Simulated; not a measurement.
**MgO: density, localisation and related maps**

The calculation's input:

```
crystal:
  lattice:
    - [3.3586356878, 0.0, 0.0]
    - [-1.6793178439, 2.9086638276, 0.0]
    - [0.0, 0.0, 5.1032118885]
  atoms:
    - { symbol: Mg, position: [0.3333333333, 0.6666666667, 0.0036583441] }
    - { symbol: Mg, position: [0.6666666667, 0.3333333333, 0.5036583441] }
    - { symbol: O, position: [0.3333333333, 0.6666666667, 0.4009416559] }
    - { symbol: O, position: [0.6666666667, 0.3333333333, 0.9009416559] }
basis:
  ecutwfc: 520.0
kpoints:
  mp_grid: { grid: [9, 9, 6] }
hamiltonian:
  xc: pbesol
  pseudopotentials: { kind: paw, paw: { folder: soft_1 } }
scf:
  occupations: { method: gaussian, width: 0.05 }
output:
  forces: true
  stress: true
  eigenvalues: true
  write_density: true
  write_potential: true
  elf: true
  volumetric_format: npy
```

Command:

```sh
dft run input.yaml --threads 1 --pin off --max-ram 2048MiB --backend cpu --events-out ev --progress --plain --runs-dir out
```

Below, planes, directions and counts refer to the conventional cell (a = 3.36 Å, b = 3.36 Å, c = 5.10 Å, α = 90.00°, β = 90.00°, γ = 120.00°).

Space group P6₃mc; a structure from a database of computed crystals, not necessarily the ambient phase; changed on purpose from its base cell (mode 11 frozen in at +0.000 Å, equal normal strain along x, y and z +0.0167); computed pressure about −5 GPa in this cell; PAW files of the earlier set (soft_1).

These are results of DFT PBEsol, scalar-relativistic, plane waves, PAW, not measurements.

Core electrons are frozen (PAW), and the valence fields are smoothed inside the atomic spheres.

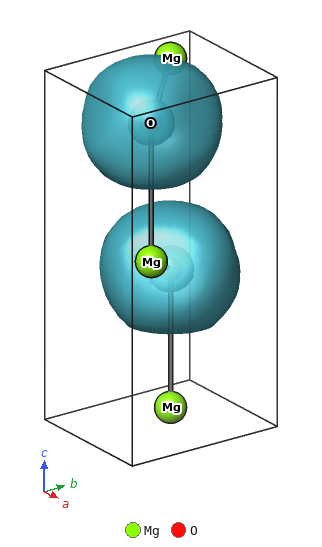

Figure 1. Isosurface of the electron localisation function at 0.65 (cyan), seen slightly off an axis. Core shells and regions of very low density are left out. Sticks mark near contacts.

Describe the localisation domains.

Answer. The surface consists of two regions wrapped around O (the valence shell of each), counted in one cell of 4 atoms. Regions shared between cells count once. Along the contacts the grid gives the following. Mg–O (2.01 Å): the ELF peaks at about 0.85 in the valence shell of O, 0.7 Å from its nucleus, and is about 0.40 at the midpoint: an ionic contact with no shared pair.

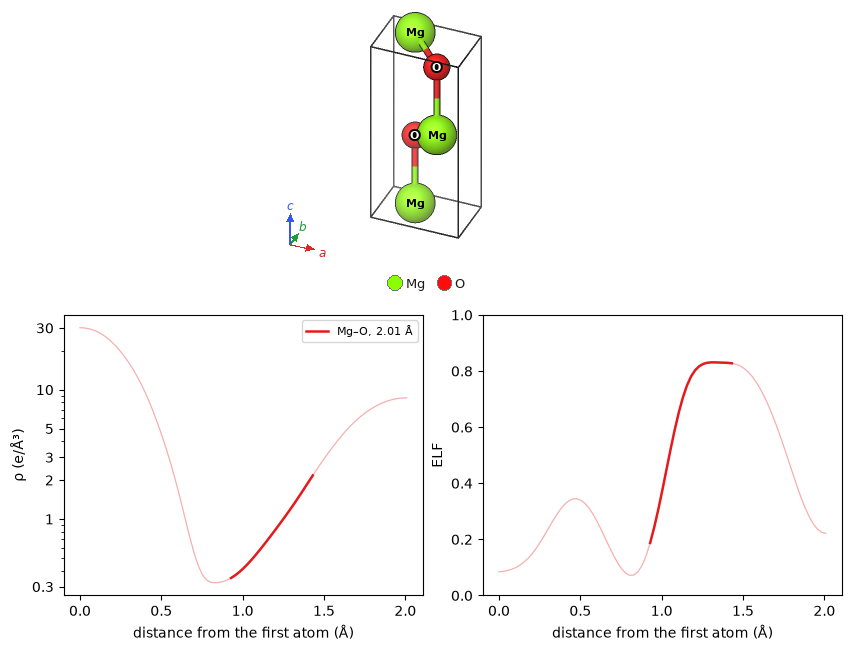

Figure 2. Valence charge density (pseudo) and electron localisation function along straight lines between neighbouring atoms. Thin, pale parts lie inside the atomic spheres. The structure is drawn too.

What can be read from the curves?

Answer. Mg–O (2.01 Å): ρ at the midpoint is about 0.42 e/Å³; the ELF peaks at about 0.85 in the valence shell of O, 0.7 Å from its nucleus, and is about 0.40 at the midpoint; an ionic contact with no shared pair.

Does the calculation make it a metal, or give it a gap?

Answer. It is gapped, with a Kohn–Sham gap of 3.1 eV on the k-point mesh (the band edges may lie off the mesh, which would make the gap smaller).

Time and hardware: the PBEsol single point behind this (4 atoms in its input) took 7.9 s of wall time on one thread of Intel Xeon Platinum 8259CL (Skylake/Cascade Lake), with a peak memory of 0.41 GiB. The host was shared, so the time is rough. The program was a development build.
